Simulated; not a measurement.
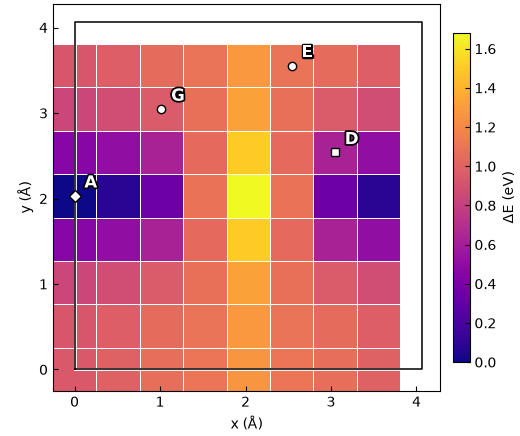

S on a GaAs(100) slab cut from the F-43m phase, its upper half relaxed before the scan (4 atoms of substrate and one adsorbate in a 1 × 1 cell). S is moved over the surface cell; relaxed at each place: the height of the adsorbate's atoms; substrate rigid; the origin of the map has the adsorbate above Ga4. Places are given modulo a cell vector. The map is drawn in real space over the plane of the surface. The scan uses an 8 × 8 grid; 25 points were computed and 39 follow by symmetry. All energies are given in eV relative to the lowest grid point. The magnetic moment jumps between some neighbouring points. With one adsorbate in each 1 × 1 cell, its nearest image is 4.1 Å away, so neighbouring adsorbates interact. Computed with DFT PBE, scalar-relativistic, plane waves, PAW. Settings: cutoff 420 eV, k-mesh 7×7×1, gaussian smearing 0.05 eV, spin-polarised.

The picture shows one coloured cell a grid point, the outline of one cell of the plane, lettered points.

### Rank the lettered points by energy, lowest first.

A (0.00 eV), D (0.63 eV), G (0.95 eV), E (1.09 eV).

PAW datasets: the set soft_1.

Timing: the run behind this (5 atoms in its input) took 78 min (wall time) on 2 threads of Arm Neoverse V1. The command was `dft run input.yaml --threads 2 --pin off --max-ram 6144MiB --backend cpu --events-out ev --progress --plain --runs-dir out`. The host was shared, so the time is rough. The program was a development build.
